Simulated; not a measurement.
# GaSb: a line through an energy map, part 2 of 2

Aim: follow the energy of GaSb (I-4m2, No. 119; 2 atoms in the cell) along one coordinate, lattice constant c, with the other held at lattice constant a (and b) = 5.145 Å.

DFT PBE, scalar-relativistic, plane waves, PAW. Earlier steps stand in the parts before.

## 7. Grid point (5.145 Å, 3.415 Å)

The input, input.yaml:

```yaml
crystal:
  lattice:
    - [-2.5723, 2.5723, 1.70765]
    - [2.5723, -2.5723, 1.70765]
    - [2.5723, 2.5723, -1.70765]
  atoms:
    - { symbol: Ga, position: [0.25, 0.75, 0.5] }
    - { symbol: Sb, position: [0.0, 0.0, 0.0] }
basis:
  ecutwfc: 420
kpoints:
  mp_grid: { grid: [16, 16, 16] }
hamiltonian:
  xc: pbe
  pseudopotentials: { kind: paw, paw: { folder: soft_1 } }
scf:
  occupations: { method: gaussian, width: 0.15 }
output:
  forces: true
  stress: true
  eigenvalues: true
  write_density: true
  write_potential: true
  elf: true
  volumetric_format: npy
```

Command:

```
> dft run input.yaml --threads 1 --pin off --max-ram 2048MiB --backend cpu --events-out ev --progress --plain --runs-dir out
```

The program printed:

```text
[... 33 lines left out ...]
SCF 1 converged in 8 iterations: F = -10267.377299 eV  dr2 = 1.15e-8
SCF converged after 8 iterations
Free energy (F): -10267.377299 eV
Harris-Foulkes:  -10267.377299 eV  (|F-HF|=2.40e-9)
Internal energy: -10267.368653 eV  (E = F + TS)
E sigma→0 (E₀):  -10267.372976 eV
Entropy (-TS):   -0.008647 eV (-4.323 meV/atom)
Fermi energy:    11.081385 eV
--- Per-component energies (eV) ---
  E_band       = -171.004722
  E_kinetic    = 275.747450
  E_local      = -2764.881940  (includes V_loc(G=0)·N_el)
  E_nonlocal   = 294.402400
  E_hartree    = 1464.442225
  E_xc         = -163.048238
  E_vxc        = -147.855730  (∫ρ·V_xc dr)
  E_paw        = -6531.527634  (= ΣΔE_a)
  E_vpaw       = -757.297588  (= ΣTr[D̂ρ^β])
  E_aug_tail   = -0.000097  (compensation charges beyond the density's cutoff)
  E_ewald      = -2842.502820
  E_smearing   = -0.008647  (= −TS)
  E_closure    = -0.000000  (closes the sum)
  Σ components = -10267.377299   (vs F -10267.377299, Δ=0.00e0)
--- Forces (eV/Å), atoms counted from 1 ---
  atom   1  Ga    -0.00000000     0.00000000     0.00000000
  atom   2  Sb    -0.00000000     0.00000000     0.00000000
  max |Σ_I F_I| component: 1.14e-16 eV/Å
--- Stress (GPa, compression-positive) ---
        8.513518       0.000000       0.000000
        0.000000       8.513518       0.000000
        0.000000       0.000000       1.529229
  P = ⅓ Tr σ = 6.1854 GPa (61.854 kbar)
--- Band table (eV; the first three rows and the last of 349) ---
  k-point 0: bands = ["-17.9855", "-17.9426", "-17.9426", "-17.9337", "-17.9264", "-3.9914", "-3.9334", "-3.9260", "-3.9260", "-3.9247", "-1.3807", "9.5964", "9.5964", "9.7335", "14.7310", "15.0120", "17.1120", "18.4231"]
  k-point 1: bands = ["-17.9855", "-17.9427", "-17.9423", "-17.9338", "-17.9260", "-3.9906", "-3.9354", "-3.9267", "-3.9243", "-3.9237", "-1.3390", "8.5886", "9.6397", "10.6340", "14.6486", "15.2326", "16.9125", "18.2956"]
  k-point 2: bands = ["-17.9856", "-17.9428", "-17.9416", "-17.9342", "-17.9248", "-3.9885", "-3.9396", "-3.9276", "-3.9218", "-3.9209", "-1.2145", "7.4852", "9.7681", "11.4220", "14.4255", "15.8817", "16.5210", "17.9788"]
  k-point 348: bands = ["-17.9874", "-17.9449", "-17.9357", "-17.9357", "-17.9050", "-4.0595", "-3.9818", "-3.9109", "-3.9109", "-3.8834", "2.2436", "5.4138", "5.8530", "5.8530", "12.5248", "13.8785", "22.8016", "22.8016"]
```

Run time: 17 s. Hardware: 1 thread of Intel Xeon 6975P-C (Granite Rapids), shared host; peak memory 0.6 GiB.

Axes a, b and c in the maps are those of this run's conventional cell (a, b, c = 5.145, 5.145, 3.415 Å).

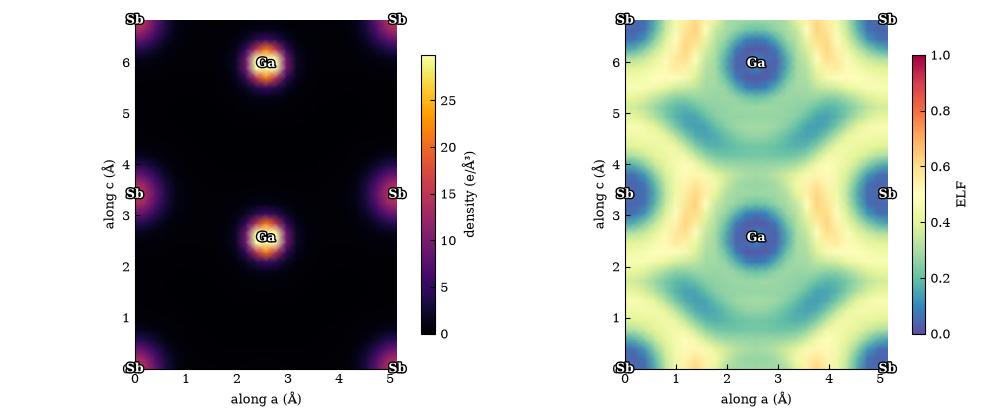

Density (left) and ELF (right) in a lattice plane of the grid's cell (edges 5.14 and 3.42 Å, at 0.000 of the third edge), which holds Ga and Sb. Only atoms in the plane are labelled; the density scale stops at 29.88 e/Å³. Both are smooth fields of the valence electrons: close to the nuclei they are not physical.

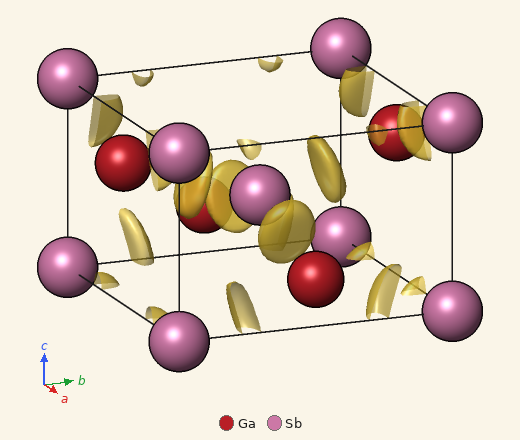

Surface of ELF = 0.56, drawn in one cell.

Outside the cores ELF peaks at 0.63 on the Ga–Sb line, 1.4 Å from Ga; 0.47 beside Sb, off the lines to its neighbours, 1.3 Å from Sb.

That is 83 meV/atom from the zero.

## 8. Changed: occupations.method tetrahedron_uncorrected, ecutwfc left out, width left out

The input, input.yaml:

```yaml
crystal:
  lattice:
    - [-2.5723, 2.5723, 1.70765]
    - [2.5723, -2.5723, 1.70765]
    - [2.5723, 2.5723, -1.70765]
  atoms:
    - { symbol: Ga, position: [0.25, 0.75, 0.5] }
    - { symbol: Sb, position: [0.0, 0.0, 0.0] }
kpoints:
  mp_grid: { grid: [16, 16, 16] }
hamiltonian:
  xc: pbe
  pseudopotentials: { kind: paw, paw: { folder: soft_1 } }
scf:
  occupations: { method: tetrahedron_uncorrected }
output:
  forces: true
  eigenvalues: true
  stress: true
```

Command:

```
> dft run input.yaml --threads 1 --pin off --max-ram 2048MiB --backend cpu --events-out ev --progress --plain --runs-dir out
```

The program printed:

```text
Warning: RAYON_NUM_THREADS=1 ignored (pool sized by the plan → 1); use --threads N
[... 9 set-up lines as earlier in the session ...]
Crystal: 2 atoms, lattice volume = 45.196 Å³
Basis set: ecut = 420 eV, 901 PW (Γ), exchange–correlation on 54×54×54 points (8 copies of the dense FFT grid, shifted against one another)
Bands: 18, of which v1, the nominal top of the filled ones, is band 14 counted from 1 (13 counted from 0)
[... 1 set-up line as earlier in the session ...]
Space group: I-4m2 (ITA 119), of the structure as read, at distance tolerance 3.6e-5 Å
k-points: 349 of 4096 (time reversal used)
[... 8 set-up lines as earlier in the session ...]
SCF iter   1: F=—  HF=-10267.391449 eV  |F-HF|=—  |Δ(HF+E_count)|=         —  Δρ=2.78e-2  dr2=2.58e-1  ethr=3.10e-3  ⟨swp⟩=6.2  Hψ=33393  notcnv=0
preconditioner: auto → Kerker (q_TF=auto, 2.519 Å⁻¹)  [metal: no gap  n_scr=16 (ndim 8)  ℏωp=29.2 eV  f_vac=0.000]
SCF iter   2: F=—  HF=-10267.355458 eV  |F-HF|=—  |Δ(HF+E_count)|=   3.60e-2  Δρ=1.69e-2  dr2=9.99e-2  ethr=9.20e-4  ⟨swp⟩=2.0  Hψ=10326  notcnv=0  defer=32
SCF iter   3: F=—  HF=-10267.334569 eV  |F-HF|=—  |Δ(HF+E_count)|=   2.09e-2  Δρ=2.13e-3  dr2=2.34e-3  ethr=3.57e-4  ⟨swp⟩=2.7  Hψ=9990  notcnv=0  defer=33
SCF iter   4: F=—  HF=-10267.334415 eV  |F-HF|=—  |Δ(HF+E_count)|=   1.54e-4  Δρ=1.59e-3  dr2=5.71e-4  ethr=8.34e-6  ⟨swp⟩=3.0  Hψ=11983  notcnv=0  defer=33
SCF iter   5: F=—  HF=-10267.334107 eV  |F-HF|=—  |Δ(HF+E_count)|=   3.08e-4  Δρ=4.80e-4  dr2=9.37e-5  ethr=2.04e-6  ⟨swp⟩=2.0  Hψ=10780  notcnv=0  defer=33
SCF iter   6: F=—  HF=-10267.334115 eV  |F-HF|=—  |Δ(HF+E_count)|=   8.31e-6  Δρ=1.13e-4  dr2=7.87e-6  ethr=3.34e-7  ⟨swp⟩=2.8  Hψ=10294  notcnv=0  defer=33
SCF iter   7: F=—  HF=-10267.334116 eV  |F-HF|=—  |Δ(HF+E_count)|=   5.74e-7  Δρ=2.64e-5  dr2=4.68e-7  ethr=2.81e-8  ⟨swp⟩=2.5  Hψ=9953  notcnv=0  defer=33
SCF iter   8: F=-10267.334116 eV  HF=-10267.334116 eV  |F-HF|=5.02e-9  |Δ(HF+E_count)|=   6.41e-9  Δρ=5.21e-6  dr2=1.22e-8  ethr=3.57e-10  ⟨swp⟩=5.3  Hψ=25110  notcnv=0
SCF 1 converged in 8 iterations: F = -10267.334116 eV  dr2 = 1.22e-8
SCF converged after 8 iterations
Free energy (F): -10267.334116 eV
Harris-Foulkes:  -10267.334116 eV  (|F-HF|=5.02e-9)
Internal energy: -10267.334116 eV  (E = F + TS)
E sigma→0 (E₀):  -10267.334116 eV
Fermi energy:    11.097072 eV
--- Per-component energies (eV) ---
  E_band       = -170.848741
  E_kinetic    = 275.825747
  E_local      = -2765.043305  (includes V_loc(G=0)·N_el)
  E_nonlocal   = 294.408283
  E_hartree    = 1464.565543
  E_xc         = -163.062591
  E_vxc        = -147.873649  (∫ρ·V_xc dr)
  E_paw        = -6531.524877  (= ΣΔE_a)
  E_vpaw       = -757.292722  (= ΣTr[D̂ρ^β])
  E_aug_tail   = -0.000097  (compensation charges beyond the density's cutoff)
  E_ewald      = -2842.502820
  E_smearing   = -0.000000  (= −TS)
  E_closure    = 0.000000  (closes the sum)
  Σ components = -10267.334116   (vs F -10267.334116, Δ=0.00e0)
--- Forces (eV/Å), atoms counted from 1 ---
  atom   1  Ga    -0.00000000    -0.00000000     0.00000000
  atom   2  Sb    -0.00000000     0.00000000     0.00000000
  max |Σ_I F_I| component: 1.15e-16 eV/Å
--- Stress (GPa, compression-positive) ---
        8.718818       0.000000       0.000000
        0.000000       8.718818       0.000000
        0.000000       0.000000       1.738066
  P = ⅓ Tr σ = 6.3919 GPa (63.919 kbar)
--- Band table (eV; the first three rows and the last of 349) ---
  k-point 0: bands = ["-17.9777", "-17.9345", "-17.9345", "-17.9246", "-17.9174", "-3.9905", "-3.9304", "-3.9245", "-3.9245", "-3.9218", "-1.3782", "9.5992", "9.5992", "9.7349", "14.7341", "15.0139", "17.1106", "18.4256"]
  k-point 1: bands = ["-17.9778", "-17.9346", "-17.9342", "-17.9248", "-17.9169", "-3.9897", "-3.9325", "-3.9251", "-3.9227", "-3.9209", "-1.3366", "8.5907", "9.6425", "10.6360", "14.6517", "15.2345", "16.9115", "18.2981"]
  k-point 2: bands = ["-17.9778", "-17.9347", "-17.9335", "-17.9251", "-17.9158", "-3.9876", "-3.9367", "-3.9260", "-3.9194", "-3.9191", "-1.2120", "7.4872", "9.7710", "11.4240", "14.4286", "15.8838", "16.5205", "17.9813"]
  k-point 348: bands = ["-17.9796", "-17.9358", "-17.9276", "-17.9276", "-17.8960", "-4.0565", "-3.9810", "-3.9094", "-3.9094", "-3.8805", "2.2477", "5.4140", "5.8553", "5.8553", "12.5265", "13.8784", "22.8044", "22.8044"]
```

Wall time 12 s (1 thread of Intel Xeon 6975P-C (Granite Rapids), shared host); peak memory 0.61 GiB.

| run | ending | energy change | pressure (GPa) | gap (eV) | force (eV/Å) | cycles | time |
| --- | --- | --- | --- | --- | --- | --- | --- |
| step 7 | converged | 0 | 6.2 | 0.00 | 0.00 | 8 | 17 s |
| variant | converged | +19.4 meV/atom (σ→0) | 6.4 | 0.00 | 0.00 | 8 | 12 s |

Changing the smearing moves the energy by +19.4 meV/atom (σ→0 values).

## 9. Point (5.145 Å, 3.542 Å)

input.yaml: that of step 7 with these lines changed.

```diff
@@ -2,5 +2,5 @@
   lattice:
-    - [-2.5723, 2.5723, 1.70765]
-    - [2.5723, -2.5723, 1.70765]
-    - [2.5723, 2.5723, -1.70765]
+    - [-2.5723, 2.5723, 1.7709]
+    - [2.5723, -2.5723, 1.7709]
+    - [2.5723, 2.5723, -1.7709]
   atoms:
@@ -21,5 +21 @@
   eigenvalues: true
-  write_density: true
-  write_potential: true
-  elf: true
-  volumetric_format: npy
```

Command:

```
> dft run input.yaml --threads 1 --pin off --max-ram 2048MiB --backend cpu --events-out ev --progress --plain --runs-dir out
```

The program printed:

```text
Warning: RAYON_NUM_THREADS=1 ignored (pool sized by the plan → 1); use --threads N
[... 9 set-up lines as earlier in the session ...]
Crystal: 2 atoms, lattice volume = 46.870 Å³
Basis set: ecut = 420 eV, 917 PW (Γ), exchange–correlation on 60×60×60 points (8 copies of the dense FFT grid, shifted against one another)
Bands: 18, of which v1, the nominal top of the filled ones, is band 14 counted from 1 (13 counted from 0)
[... 2 set-up lines as earlier in the session ...]
k-points: 349 of 4096 (time reversal used)
[... 8 set-up lines as earlier in the session ...]
SCF iter   1: F=—  HF=-10267.444198 eV  |F-HF|=—  |Δ(HF+E_count)|=         —  Δρ=2.75e-2  dr2=2.57e-1  ethr=3.10e-3  ⟨swp⟩=5.9  Hψ=31814  notcnv=0
preconditioner: auto → Kerker (q_TF=auto, 2.504 Å⁻¹)  [metal: Δε(μ)=0.023 eV  Ē_g=21.054 eV  σ=0.150 eV  W_gap=0.09  n_scr=16 (ndim 8)  ℏωp=28.7 eV  f_vac=0.000  D(μ)=0.82/eV (n_scr^D=4)]
SCF iter   2: F=—  HF=-10267.407776 eV  |F-HF|=—  |Δ(HF+E_count)|=   3.64e-2  Δρ=1.66e-2  dr2=9.98e-2  ethr=9.20e-4  ⟨swp⟩=1.9  Hψ=9724  notcnv=0  defer=26
SCF iter   3: F=—  HF=-10267.386683 eV  |F-HF|=—  |Δ(HF+E_count)|=   2.11e-2  Δρ=2.22e-3  dr2=2.62e-3  ethr=3.56e-4  ⟨swp⟩=2.7  Hψ=11198  notcnv=0  defer=26
SCF iter   4: F=—  HF=-10267.386263 eV  |F-HF|=—  |Δ(HF+E_count)|=   4.20e-4  Δρ=1.61e-3  dr2=6.79e-4  ethr=9.35e-6  ⟨swp⟩=2.0  Hψ=9393  notcnv=0  defer=26
SCF iter   5: F=—  HF=-10267.385960 eV  |F-HF|=—  |Δ(HF+E_count)|=   3.04e-4  Δρ=5.87e-4  dr2=1.47e-4  ethr=2.42e-6  ⟨swp⟩=2.0  Hψ=8036  notcnv=0  defer=29
SCF iter   6: F=—  HF=-10267.385962 eV  |F-HF|=—  |Δ(HF+E_count)|=   1.91e-6  Δρ=1.47e-4  dr2=1.30e-5  ethr=5.23e-7  ⟨swp⟩=2.4  Hψ=9352  notcnv=0  defer=29
SCF iter   7: F=—  HF=-10267.385960 eV  |F-HF|=—  |Δ(HF+E_count)|=   1.26e-6  Δρ=2.93e-5  dr2=6.66e-7  ethr=4.66e-8  ⟨swp⟩=2.0  Hψ=9399  notcnv=0  defer=35
SCF iter   8: F=-10267.385960 eV  HF=-10267.385960 eV  |F-HF|=2.83e-9  |Δ(HF+E_count)|=   6.26e-8  Δρ=9.01e-6  dr2=2.19e-8  ethr=3.57e-10  ⟨swp⟩=7.0  Hψ=31532  notcnv=0
SCF 1 converged in 8 iterations: F = -10267.385960 eV  dr2 = 2.19e-8
SCF converged after 8 iterations
Free energy (F): -10267.385960 eV
Harris-Foulkes:  -10267.385960 eV  (|F-HF|=2.83e-9)
Internal energy: -10267.377079 eV  (E = F + TS)
E sigma→0 (E₀):  -10267.381520 eV
Entropy (-TS):   -0.008881 eV (-4.441 meV/atom)
Fermi energy:    10.513318 eV
--- Per-component energies (eV) ---
  E_band       = -185.314143
  E_kinetic    = 275.018842
  E_local      = -2832.128214  (includes V_loc(G=0)·N_el)
  E_nonlocal   = 294.270159
  E_hartree    = 1491.002653
  E_xc         = -162.657037
  E_vxc        = -147.320114  (∫ρ·V_xc dr)
  E_paw        = -6531.440120  (= ΣΔE_a)
  E_vpaw       = -757.162364  (= ΣTr[D̂ρ^β])
  E_aug_tail   = -0.000070  (compensation charges beyond the density's cutoff)
  E_ewald      = -2801.443292
  E_smearing   = -0.008881  (= −TS)
  E_closure    = -0.000000  (closes the sum)
  Σ components = -10267.385960   (vs F -10267.385960, Δ=0.00e0)
--- Forces (eV/Å), atoms counted from 1 ---
  atom   1  Ga     0.00000000    -0.00000000    -0.00000000
  atom   2  Sb    -0.00000000     0.00000000     0.00000000
  max |Σ_I F_I| component: 1.12e-16 eV/Å
--- Stress (GPa, compression-positive) ---
        6.449518       0.000000       0.000000
        0.000000       6.449518       0.000000
        0.000000       0.000000       0.285220
  P = ⅓ Tr σ = 4.3948 GPa (43.948 kbar)
--- Band table (eV; the first three rows and the last of 349) ---
  k-point 0: bands = ["-18.4917", "-18.4640", "-18.4640", "-18.4534", "-18.4455", "-4.5188", "-4.4707", "-4.4707", "-4.4671", "-4.4560", "-1.6844", "9.2204", "9.2204", "9.3082", "13.6517", "14.6696", "16.0134", "17.4352"]
  k-point 1: bands = ["-18.4917", "-18.4641", "-18.4638", "-18.4535", "-18.4451", "-4.5182", "-4.4719", "-4.4710", "-4.4660", "-4.4555", "-1.6430", "8.2019", "9.2599", "10.2235", "13.5709", "14.8809", "15.8345", "17.3054"]
  k-point 2: bands = ["-18.4918", "-18.4642", "-18.4630", "-18.4538", "-18.4441", "-4.5166", "-4.4746", "-4.4717", "-4.4636", "-4.4540", "-1.5189", "7.1110", "9.3768", "11.0104", "13.3529", "15.4835", "15.4978", "17.0030"]
  k-point 348: bands = ["-18.4938", "-18.4634", "-18.4572", "-18.4572", "-18.4265", "-4.5800", "-4.5125", "-4.4553", "-4.4553", "-4.4191", "1.8614", "5.0121", "5.5409", "5.5409", "11.5060", "12.8619", "21.7777", "21.7777"]
```

Run time: 13 s. Hardware: 1 thread of Intel Xeon 6975P-C (Granite Rapids), shared host; peak memory 0.63 GiB.

That is 79 meV/atom from the zero.

## 10. Results

The summary covers parts 1 to 2.

| lattice constant c (Å) | step | energy (meV/atom) | slope (meV/atom per Å) | pressure (GPa) |
| --- | --- | --- | --- | --- |
| 2.783 | 3 | 384 | −1314 | 27.1 |
| 2.909 | 4 | 250 | −830 | 20.2 |
| 3.036 | 5 | 168 | −484 | 15.2 |
| 3.162 | – | 122 | −267 | 11.5 |
| 3.289 | 6 | 96 | −147 | 8.5 |
| 3.415 | 7 | 83 | −63 | 6.2 |
| 3.542 | 9 | 79 | −12 | 4.4 |

Energies count from the relaxed crystal. Rows without a step come from runs not printed here or follow by symmetry. Slopes come from the forces (and the stress, where the cell changes), not from differences of energies.

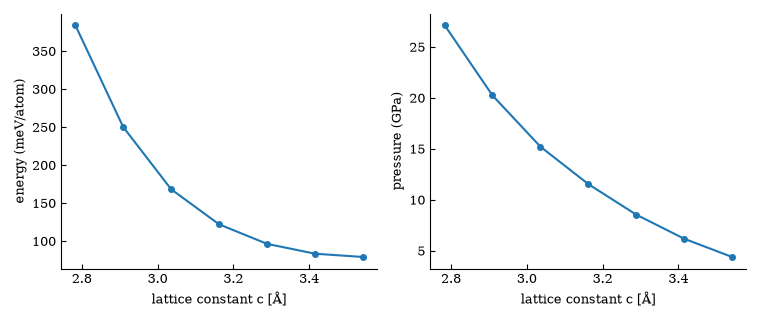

Energy and pressure along the line.

```csv
run,outcome
"step 8, run with occupations.method tetrahedron_uncorrected, ecutwfc left out, width left out (against step 7)",+19.4 meV/atom
```

**Reading.** Along this line the energy keeps falling to 3.542 Å, the edge of the range. The highest point computed, at 2.783 Å, lies 305 meV/atom above the lowest. This is one cut through a surface in two coordinates; the map's lowest point lies off it. The runs treat Sb without spin-orbit coupling.
